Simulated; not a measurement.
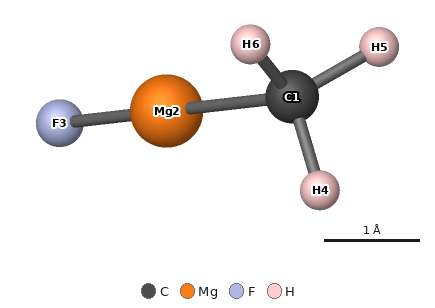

Figure 1. The structure as given in the input (ball-and-stick view, seen at a tilt; atoms are numbered from 1 in the order of the input). Sticks mark near contacts. Bond lengths as drawn: C–H 1.09 Å, C–Mg 2.07 Å and F–Mg 1.76 Å.

Molecular dynamics of CH$_{3}$FMg (part 1 of 2)

The run: molecular dynamics of CH$_{3}$FMg, SMILES [CH3][Mg][F]. Method and program: RKS PBE/def2-SVP.

The geometry comes from this level: PBE0-D4/def2-TZVP. Figures and captions count atoms from 1; the log counts them from 0 in places.

### Output
```
Functional definition: PBE
  name "PBE"
  cite "Perdew, Burke & Ernzerhof, Phys. Rev. Lett. 77, 3865 (1996) doi:10.1103/PhysRevLett.77.3865"
  parent pbe
  parameter kappa = 0.804
  parameter beta = 0.06672455060314922
  exchange = pbe_x(kappa = kappa, mu = beta*pi^2/3)
  correlation = pbe_c(beta = beta)
659 factors; their error is unknown
mean field evaluation 1: about -9224.3834 eV, gradient 7.2e1 eV
mean field evaluation 2: about -9173.0068 eV, gradient 1.6e2 eV
mean field evaluation 4: about -9235.7803 eV, gradient 1.7e1 eV
mean field evaluation 8: about -9236.4125 eV, gradient 8.9e-2 eV
mean field -9236.41256144 eV, -339.4319009677 hartree, gradient 6.9e-5 eV, S^2 0.000000; 0 other end points of the search recorded, 0 dependent functions left out
the calculation of the forces begins
reference -9236.41261186 eV, -339.4319028207 hartree; 15, 15 occupied and 46, 46 virtual orbitals, 659 factors
md step     0: t =     0.00 fs  T =   700.0 K  F+E_penalty+E_count = -9236.41256144 eV  E_kin = 0.361928 eV  conserved = -9236.05063344 eV  (24 SCF iters)
these checks for a lower state are left out or cut short: starts, cluster_reference, orbital_swaps, neighbouring_geometries, increment
659 factors; their error is unknown
mean field evaluation 16: about -9236.2109 eV, gradient 4.2e0 eV
mean field -9236.22209064 eV, -339.4249012947 hartree, gradient 1.3e-5 eV, S^2 0.000000; 0 other end points of the search recorded, 0 dependent functions left out
the calculation of the forces begins
reference -9236.22214108 eV, -339.4249031486 hartree; 15, 15 occupied and 46, 46 virtual orbitals, 659 factors
md step     1: t =     2.00 fs  T =   474.0 K  F+E_penalty+E_count = -9236.22209064 eV  E_kin = 0.245094 eV  conserved = -9235.97699644 eV  (26 SCF iters)
[... from here on the SCF iterations and repeated set-up lines of each step are left out, up to the last step ...]
md step     2: t =     4.00 fs  T =   561.9 K  F+E_penalty+E_count = -9236.33484682 eV  E_kin = 0.290503 eV  conserved = -9236.04434393 eV  (26 SCF iters)
md step     3: t =     6.00 fs  T =   310.0 K  F+E_penalty+E_count = -9236.16633379 eV  E_kin = 0.160281 eV  conserved = -9236.00605237 eV  (25 SCF iters)
md step     4: t =     8.00 fs  T =   212.9 K  F+E_penalty+E_count = -9236.11282513 eV  E_kin = 0.110076 eV  conserved = -9236.00274871 eV  (27 SCF iters)
md step     5: t =    10.00 fs  T =   385.9 K  F+E_penalty+E_count = -9236.23520479 eV  E_kin = 0.199508 eV  conserved = -9236.03569720 eV  (26 SCF iters)
md step     6: t =    12.00 fs  T =   217.7 K  F+E_penalty+E_count = -9236.11329495 eV  E_kin = 0.112551 eV  conserved = -9236.00074346 eV  (27 SCF iters)
md step     7: t =    14.00 fs  T =   310.7 K  F+E_penalty+E_count = -9236.20265483 eV  E_kin = 0.160625 eV  conserved = -9236.04203018 eV  (26 SCF iters)
md step     8: t =    16.00 fs  T =   296.5 K  F+E_penalty+E_count = -9236.17930710 eV  E_kin = 0.153308 eV  conserved = -9236.02599866 eV  (27 SCF iters)
md step     9: t =    18.00 fs  T =   117.9 K  F+E_penalty+E_count = -9236.06478107 eV  E_kin = 0.060978 eV  conserved = -9236.00380317 eV  (27 SCF iters)
md step    10: t =    20.00 fs  T =   319.0 K  F+E_penalty+E_count = -9236.19270427 eV  E_kin = 0.164934 eV  conserved = -9236.02777073 eV  (27 SCF iters)
md step    11: t =    22.00 fs  T =   319.5 K  F+E_penalty+E_count = -9236.20390271 eV  E_kin = 0.165208 eV  conserved = -9236.03869485 eV  (26 SCF iters)
md step    12: t =    24.00 fs  T =   344.5 K  F+E_penalty+E_count = -9236.18189444 eV  E_kin = 0.178103 eV  conserved = -9236.00379144 eV  (26 SCF iters)
md step    13: t =    26.00 fs  T =   608.4 K  F+E_penalty+E_count = -9236.34926736 eV  E_kin = 0.314574 eV  conserved = -9236.03469309 eV  (27 SCF iters)
md step    14: t =    28.00 fs  T =   429.6 K  F+E_penalty+E_count = -9236.21969584 eV  E_kin = 0.222102 eV  conserved = -9235.99759426 eV  (27 SCF iters)
md step    15: t =    30.00 fs  T =   545.1 K  F+E_penalty+E_count = -9236.29251483 eV  E_kin = 0.281814 eV  conserved = -9236.01070087 eV  (26 SCF iters)
md step    16: t =    32.00 fs  T =   628.5 K  F+E_penalty+E_count = -9236.37131404 eV  E_kin = 0.324938 eV  conserved = -9236.04637577 eV  (26 SCF iters)
md step    17: t =    34.00 fs  T =   343.2 K  F+E_penalty+E_count = -9236.13950049 eV  E_kin = 0.177448 eV  conserved = -9235.96205289 eV  (27 SCF iters)
md step    18: t =    36.00 fs  T =   504.7 K  F+E_penalty+E_count = -9236.30354344 eV  E_kin = 0.260960 eV  conserved = -9236.04258314 eV  (24 SCF iters)
md step    19: t =    38.00 fs  T =   269.3 K  F+E_penalty+E_count = -9236.13902707 eV  E_kin = 0.139214 eV  conserved = -9235.99981308 eV  (27 SCF iters)
md step    20: t =    40.00 fs  T =   182.8 K  F+E_penalty+E_count = -9236.08969098 eV  E_kin = 0.094524 eV  conserved = -9235.99516718 eV  (26 SCF iters)
md step    21: t =    42.00 fs  T =   386.9 K  F+E_penalty+E_count = -9236.23487662 eV  E_kin = 0.200031 eV  conserved = -9236.03484602 eV  (27 SCF iters)
md step    22: t =    44.00 fs  T =   148.8 K  F+E_penalty+E_count = -9236.06303477 eV  E_kin = 0.076925 eV  conserved = -9235.98610974 eV  (27 SCF iters)
md step    23: t =    46.00 fs  T =   275.8 K  F+E_penalty+E_count = -9236.19235487 eV  E_kin = 0.142586 eV  conserved = -9236.04976904 eV  (26 SCF iters)
md step    24: t =    48.00 fs  T =   274.2 K  F+E_penalty+E_count = -9236.16395589 eV  E_kin = 0.141772 eV  conserved = -9236.02218439 eV  (26 SCF iters)
md step    25: t =    50.00 fs  T =   155.5 K  F+E_penalty+E_count = -9236.08445464 eV  E_kin = 0.080413 eV  conserved = -9236.00404173 eV  (26 SCF iters)
md step    26: t =    52.00 fs  T =   409.9 K  F+E_penalty+E_count = -9236.24615857 eV  E_kin = 0.211954 eV  conserved = -9236.03420427 eV  (26 SCF iters)
md step    27: t =    54.00 fs  T =   369.0 K  F+E_penalty+E_count = -9236.21804864 eV  E_kin = 0.190785 eV  conserved = -9236.02726321 eV  (27 SCF iters)
md step    28: t =    56.00 fs  T =   424.9 K  F+E_penalty+E_count = -9236.24990239 eV  E_kin = 0.219707 eV  conserved = -9236.03019544 eV  (26 SCF iters)
md step    29: t =    58.00 fs  T =   562.4 K  F+E_penalty+E_count = -9236.32442363 eV  E_kin = 0.290798 eV  conserved = -9236.03362599 eV  (26 SCF iters)
md step    30: t =    60.00 fs  T =   395.7 K  F+E_penalty+E_count = -9236.21367581 eV  E_kin = 0.204579 eV  conserved = -9236.00909691 eV  (27 SCF iters)
md step    31: t =    62.00 fs  T =   519.3 K  F+E_penalty+E_count = -9236.29130081 eV  E_kin = 0.268480 eV  conserved = -9236.02282098 eV  (25 SCF iters)
md step    32: t =    64.00 fs  T =   534.8 K  F+E_penalty+E_count = -9236.32779315 eV  E_kin = 0.276520 eV  conserved = -9236.05127281 eV  (27 SCF iters)
md step    33: t =    66.00 fs  T =   311.0 K  F+E_penalty+E_count = -9236.14747864 eV  E_kin = 0.160791 eV  conserved = -9235.98668722 eV  (26 SCF iters)
md step    34: t =    68.00 fs  T =   412.9 K  F+E_penalty+E_count = -9236.24926813 eV  E_kin = 0.213501 eV  conserved = -9236.03576676 eV  (26 SCF iters)
md step    35: t =    70.00 fs  T =   186.5 K  F+E_penalty+E_count = -9236.10040043 eV  E_kin = 0.096419 eV  conserved = -9236.00398154 eV  (27 SCF iters)
md step    36: t =    72.00 fs  T =   168.4 K  F+E_penalty+E_count = -9236.09027471 eV  E_kin = 0.087076 eV  conserved = -9236.00319834 eV  (27 SCF iters)
md step    37: t =    74.00 fs  T =   344.0 K  F+E_penalty+E_count = -9236.21648480 eV  E_kin = 0.177844 eV  conserved = -9236.03864045 eV  (25 SCF iters)
md step    38: t =    76.00 fs  T =   177.4 K  F+E_penalty+E_count = -9236.07695761 eV  E_kin = 0.091712 eV  conserved = -9235.98524588 eV  (27 SCF iters)
md step    39: t =    78.00 fs  T =   301.0 K  F+E_penalty+E_count = -9236.19950034 eV  E_kin = 0.155631 eV  conserved = -9236.04386963 eV  (27 SCF iters)
md step    40: t =    80.00 fs  T =   256.1 K  F+E_penalty+E_count = -9236.14955066 eV  E_kin = 0.132402 eV  conserved = -9236.01714854 eV  (26 SCF iters)
md step    41: t =    82.00 fs  T =   204.7 K  F+E_penalty+E_count = -9236.11351965 eV  E_kin = 0.105839 eV  conserved = -9236.00768054 eV  (27 SCF iters)
md step    42: t =    84.00 fs  T =   426.8 K  F+E_penalty+E_count = -9236.24959267 eV  E_kin = 0.220678 eV  conserved = -9236.02891458 eV  (26 SCF iters)
md step    43: t =    86.00 fs  T =   462.0 K  F+E_penalty+E_count = -9236.25956983 eV  E_kin = 0.238859 eV  conserved = -9236.02071116 eV  (26 SCF iters)
md step    44: t =    88.00 fs  T =   559.6 K  F+E_penalty+E_count = -9236.32180372 eV  E_kin = 0.289322 eV  conserved = -9236.03248133 eV  (26 SCF iters)
md step    45: t =    90.00 fs  T =   624.3 K  F+E_penalty+E_count = -9236.35097368 eV  E_kin = 0.322813 eV  conserved = -9236.02816020 eV  (25 SCF iters)
md step    46: t =    92.00 fs  T =   445.8 K  F+E_penalty+E_count = -9236.24564755 eV  E_kin = 0.230509 eV  conserved = -9236.01513884 eV  (25 SCF iters)
md step    47: t =    94.00 fs  T =   436.9 K  F+E_penalty+E_count = -9236.24444557 eV  E_kin = 0.225882 eV  conserved = -9236.01856336 eV  (26 SCF iters)
md step    48: t =    96.00 fs  T =   419.7 K  F+E_penalty+E_count = -9236.25802308 eV  E_kin = 0.216999 eV  conserved = -9236.04102398 eV  (26 SCF iters)
md step    49: t =    98.00 fs  T =   265.0 K  F+E_penalty+E_count = -9236.14014044 eV  E_kin = 0.137021 eV  conserved = -9236.00311928 eV  (26 SCF iters)
these checks for a lower state are left out or cut short: starts, cluster_reference, orbital_swaps, neighbouring_geometries, increment
659 factors; their error is unknown
mean field -9236.18680444 eV, -339.4236045510 hartree, gradient 1.2e-5 eV, S^2 0.000000; 0 other end points of the search recorded, 0 dependent functions left out
the calculation of the forces begins
reference -9236.18685403 eV, -339.4236063734 hartree; 15, 15 occupied and 46, 46 virtual orbitals, 659 factors
659 factors; their error is unknown
mean field -9236.18680444 eV, -339.4236045510 hartree, gradient 1.2e-5 eV, S^2 0.000000; 1 other end points of the search recorded, 0 dependent functions left out
the calculation of the forces begins
reference -9236.18685403 eV, -339.4236063734 hartree; 15, 15 occupied and 46, 46 virtual orbitals, 659 factors
md step    50: t =   100.00 fs  T =   314.5 K  F+E_penalty+E_count = -9236.18680444 eV  E_kin = 0.162622 eV  conserved = -9236.02418258 eV  (23 SCF iters)
```

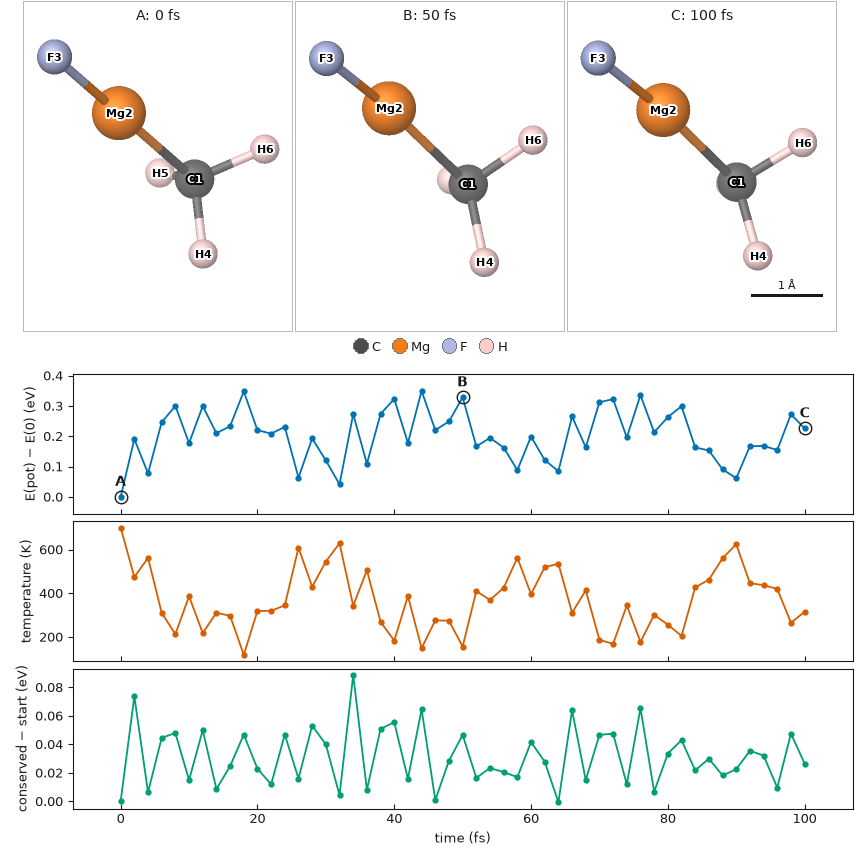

Figure 2. Frames of the molecular dynamics (ball-and-stick, seen at a tilt) above the curves, on which the letters mark them. The trajectory kept here has 51 frames over 100 fs. The temperature starts at 700 K, ranges from 118 to 700 K and averages 373 K over the second half. The potential energy ends 0.226 eV above its first value. The conserved quantity stays within 0.089 eV. After an unweighted best fit of the last frame on the first, the root-mean-square displacement is 0.18 Å.

```
Total energy: -9236.18685403 eV, -339.4236063734 hartree
Atom 0 at     0.522766    -0.494825     0.344538 Å, force    -1.784374    -0.057446     1.040994 eV/Å
Atom 1 at    -0.805071     0.737064    -0.643152 Å, force    -0.307195    -0.062420    -0.642996 eV/Å
Atom 2 at    -2.087051     1.677438    -1.491351 Å, force     0.315292    -0.143057     0.256043 eV/Å
Atom 3 at     0.103798    -1.449561     0.760030 Å, force    -0.203434     0.302325    -0.278667 eV/Å
Atom 4 at     1.530855    -0.732249     0.146653 Å, force     1.891588    -0.235199    -1.000815 eV/Å
Atom 5 at     0.604168     0.150007     1.236402 Å, force     0.088122     0.195797     0.625441 eV/Å
Dipole moment:     0.325183    -0.118188     0.312050 e Å
```

### Trajectory as extended XYZ (Å, eV, eV/Å), 51 frames, from step=0 to step=50
```
6
Properties=species:S:1:pos:R:3:forces:R:3 step=0 time_fs=0.0 energy=-9236.41256 temperature=700.0
C     0.5324   -0.4468    0.3750   -0.2482   0.2060  -0.1808
Mg   -0.8558    0.7057   -0.6363    0.1578  -0.1310   0.1149
F    -2.0368    1.6860   -1.4965   -0.3098   0.2572  -0.2257
H     0.1361   -1.4401    0.6048   -0.2032  -0.5009   0.1146
H     1.4428   -0.5858   -0.2152    0.4586  -0.0683  -0.3008
H     0.8234    0.0170    1.3219    0.1449   0.2370   0.4778
6
Properties=species:S:1:pos:R:3:forces:R:3 step=1 time_fs=2.0 energy=-9236.22209 temperature=474.0
C     0.5146   -0.4363    0.3841    1.8549   2.5712  -1.4006
Mg   -0.8488    0.7030   -0.6404    0.0097   0.0462   0.0999
F    -2.0395    1.6851   -1.4935   -0.2397   0.1966  -0.1983
H     0.1857   -1.3834    0.5587   -1.5307  -3.5799   0.7355
H     1.4309   -0.6131   -0.2475   -0.2613   0.3112   0.1665
H     0.8765   -0.0546    1.3365    0.1670   0.4547   0.5971
6
Properties=species:S:1:pos:R:3:forces:R:3 step=2 time_fs=4.0 energy=-9236.33485 temperature=561.9
C     0.5028   -0.4175    0.3887    1.5486  -0.8448  -0.1337
Mg   -0.8417    0.7003   -0.6444   -0.1971   0.2247   0.0555
F    -2.0426    1.6845   -1.4910   -0.1577   0.1248  -0.1611
H     0.1766   -1.4637    0.5407   -0.4648  -0.1657   0.1818
H     1.4091   -0.6285   -0.2735   -0.4602   0.4817   0.3561
H     0.9359   -0.1087    1.3739   -0.2687   0.1794  -0.2987
6
Properties=species:S:1:pos:R:3:forces:R:3 step=3 time_fs=6.0 energy=-9236.16633 temperature=310.0
C     0.4959   -0.4015    0.3929    1.0387  -2.9984   0.9578
Mg   -0.8349    0.6981   -0.6484   -0.4050   0.3728   0.0176
F    -2.0460    1.6842   -1.4887   -0.0737   0.0546  -0.1233
H     0.1498   -1.5504    0.5297    0.2070   2.0993  -0.0768
H     1.3696   -0.6255   -0.2858   -0.1049   0.4029   0.1453
H     0.9851   -0.1559    1.3999   -0.6621   0.0686  -0.9206
6
Properties=species:S:1:pos:R:3:forces:R:3 step=4 time_fs=8.0 energy=-9236.11283 temperature=212.9
C     0.4924   -0.3951    0.4001    0.3420  -3.2237   1.0659
Mg   -0.8288    0.6964   -0.6523   -0.5326   0.4813   0.0211
F    -2.0496    1.6841   -1.4868   -0.0013  -0.0051  -0.0935
H     0.1309   -1.5567    0.5157    0.2951   2.2918  -0.0723
H     1.3261   -0.6070   -0.2926    0.4939   0.2152  -0.3044
H     1.0089   -0.2006    1.3906   -0.5972   0.2405  -0.6168
6
Properties=species:S:1:pos:R:3:forces:R:3 step=5 time_fs=10.0 energy=-9236.23521 temperature=385.9
C     0.4900   -0.3991    0.4108    0.0784  -1.8974  -0.1933
Mg   -0.8235    0.6955   -0.6561   -0.5574   0.5607   0.0675
F    -2.0532    1.6839   -1.4850    0.0528  -0.0517  -0.0747
H     0.1233   -1.4752    0.4990   -0.1451   0.6888   0.0679
H     1.3015   -0.5803   -0.3110    0.5904   0.1371  -0.3688
H     1.0098   -0.2360    1.3577   -0.0190   0.5623   0.5014
6
Properties=species:S:1:pos:R:3:forces:R:3 step=6 time_fs=12.0 energy=-9236.11329 temperature=217.7
C     0.4879   -0.4091    0.4209    1.4106   1.6431  -1.5936
Mg   -0.8191    0.6955   -0.6599   -0.5382   0.6278   0.1248
F    -2.0567    1.6836   -1.4833    0.0897  -0.0846  -0.0651
H     0.1102   -1.3674    0.4849   -1.3883  -2.9900   0.2849
H     1.2996   -0.5484   -0.3435    0.0728   0.0904   0.1573
H     1.0101   -0.2499    1.3441    0.3534   0.7133   1.0917
6
Properties=species:S:1:pos:R:3:forces:R:3 step=7 time_fs=14.0 energy=-9236.20265 temperature=310.7
C     0.4902   -0.4139    0.4258    1.5652   0.9745  -1.0300
Mg   -0.8155    0.6964   -0.6634   -0.5429   0.6698   0.1685
F    -2.0600    1.6831   -1.4818    0.1098  -0.1046  -0.0626
H     0.0439   -1.3741    0.4817   -0.7055  -1.8067   0.1835
H     1.3004   -0.5130   -0.3700   -0.2712  -0.1327   0.5723
H     1.0238   -0.2365    1.3722   -0.1554   0.3996   0.1683
6
Properties=species:S:1:pos:R:3:forces:R:3 step=8 time_fs=16.0 energy=-9236.17931 temperature=296.5
C     0.4976   -0.4155    0.4274    0.1486  -1.3545   0.0845
Mg   -0.8128    0.6985   -0.6667   -0.5466   0.6512   0.2201
F    -2.0631    1.6824   -1.4804    0.1135  -0.1090  -0.0666
H    -0.0494   -1.4499    0.4855    1.0302   1.2207   0.0150
H     1.2908   -0.4826   -0.3746   -0.0857  -0.4146   0.4824
H     1.0316   -0.2077    1.4067   -0.6600   0.0062  -0.7355
6
Properties=species:S:1:pos:R:3:forces:R:3 step=9 time_fs=18.0 energy=-9236.06478 temperature=117.9
C     0.5055   -0.4215    0.4293   -1.0176  -1.7526   0.5147
Mg   -0.8110    0.7015   -0.6697   -0.5035   0.5901   0.2746
F    -2.0659    1.6815   -1.4791    0.1001  -0.0962  -0.0765
H    -0.1033   -1.4790    0.4899    1.6503   1.9937  -0.0224
H     1.2779   -0.4682   -0.3607    0.4111  -0.5976   0.0372
H     1.0142   -0.1788    1.4131   -0.6404  -0.1374  -0.7277
6
Properties=species:S:1:pos:R:3:forces:R:3 step=10 time_fs=20.0 energy=-9236.19270 temperature=319.0
C     0.5101   -0.4331    0.4329   -1.3547  -1.0249  -0.2780
Mg   -0.8100    0.7055   -0.6722   -0.4003   0.5155   0.3059
F    -2.0686    1.6804   -1.4781    0.0702  -0.0683  -0.0907
H    -0.0940   -1.4318    0.4934    1.2374   1.1170   0.0516
H     1.2808   -0.4766   -0.3454    0.6055  -0.6001  -0.1423
H     0.9722   -0.1551    1.3916   -0.1581   0.0608   0.1535
6
Properties=species:S:1:pos:R:3:forces:R:3 step=11 time_fs=22.0 energy=-9236.20390 temperature=319.5
C     0.5104   -0.4480    0.4355    0.4734   1.8342  -1.6013
Mg   -0.8096    0.7104   -0.6742   -0.2727   0.4197   0.3046
F    -2.0711    1.6792   -1.4771    0.0314  -0.0282  -0.1051
H    -0.0373   -1.3418    0.4989   -0.7305  -2.1253   0.3012
H     1.3069   -0.5080   -0.3356    0.2425  -0.4456   0.2361
H     0.9241   -0.1290    1.3761    0.2559   0.3451   0.8646
6
Properties=species:S:1:pos:R:3:forces:R:3 step=12 time_fs=24.0 energy=-9236.18189 temperature=344.5
C     0.5122   -0.4571    0.4331    1.5897   3.0543  -1.4488
Mg   -0.8096    0.7159   -0.6757   -0.1597   0.2796   0.2864
F    -2.0735    1.6779   -1.4764   -0.0107   0.0172  -0.1165
H    -0.0086   -1.3331    0.5160   -1.4562  -3.2319   0.4784
H     1.3423   -0.5565   -0.3167   -0.0638  -0.2532   0.5453
H     0.8859   -0.0898    1.3936    0.1007   0.1339   0.2551
6
Properties=species:S:1:pos:R:3:forces:R:3 step=13 time_fs=26.0 energy=-9236.34927 temperature=608.4
C     0.5191   -0.4563    0.4259   -0.4389  -0.4763  -0.1084
Mg   -0.8099    0.7218   -0.6768   -0.0649   0.1039   0.2629
F    -2.0760    1.6767   -1.4760   -0.0521   0.0601  -0.1237
H    -0.0356   -1.4482    0.5513    0.6758   0.7416   0.0908
H     1.3752   -0.6146   -0.2769    0.0018  -0.1146   0.4820
H     0.8515   -0.0454    1.4208   -0.1217  -0.3147  -0.6037
6
Properties=species:S:1:pos:R:3:forces:R:3 step=14 time_fs=28.0 energy=-9236.21970 temperature=429.6
C     0.5246   -0.4570    0.4184   -1.2361  -1.8504   0.5785
Mg   -0.8104    0.7279   -0.6775    0.0354  -0.0735   0.2315
F    -2.0785    1.6755   -1.4758   -0.0862   0.0984  -0.1258
H    -0.0368   -1.5350    0.5901    1.2535   2.2954  -0.1793
H     1.4082   -0.6772   -0.2187    0.1358   0.0224   0.2964
H     0.8125   -0.0131    1.4250   -0.1024  -0.4924  -0.8013
6
Properties=species:S:1:pos:R:3:forces:R:3 step=15 time_fs=30.0 energy=-9236.29251 temperature=545.1
C     0.5261   -0.4637    0.4128   -1.0445  -1.9913   0.2008
Mg   -0.8107    0.7339   -0.6778    0.1554  -0.2255   0.1910
F    -2.0813    1.6746   -1.4758   -0.1117   0.1296  -0.1232
H     0.0101   -1.5338    0.6221    0.8337   2.0498  -0.2305
H     1.4463   -0.7389   -0.1491    0.0566   0.2595   0.1741
H     0.7695    0.0004    1.3985    0.1106  -0.2221  -0.2122
```

Time and hardware: the run behind this (6 atoms in its input) took 20 s of wall time on 4 threads of Arm Neoverse V1. Command: `dft run in.yaml --threads 4 --pin off --events-out ev --progress --plain --max-ram 10444MiB`. The host was shared with other jobs. The program was a development build.
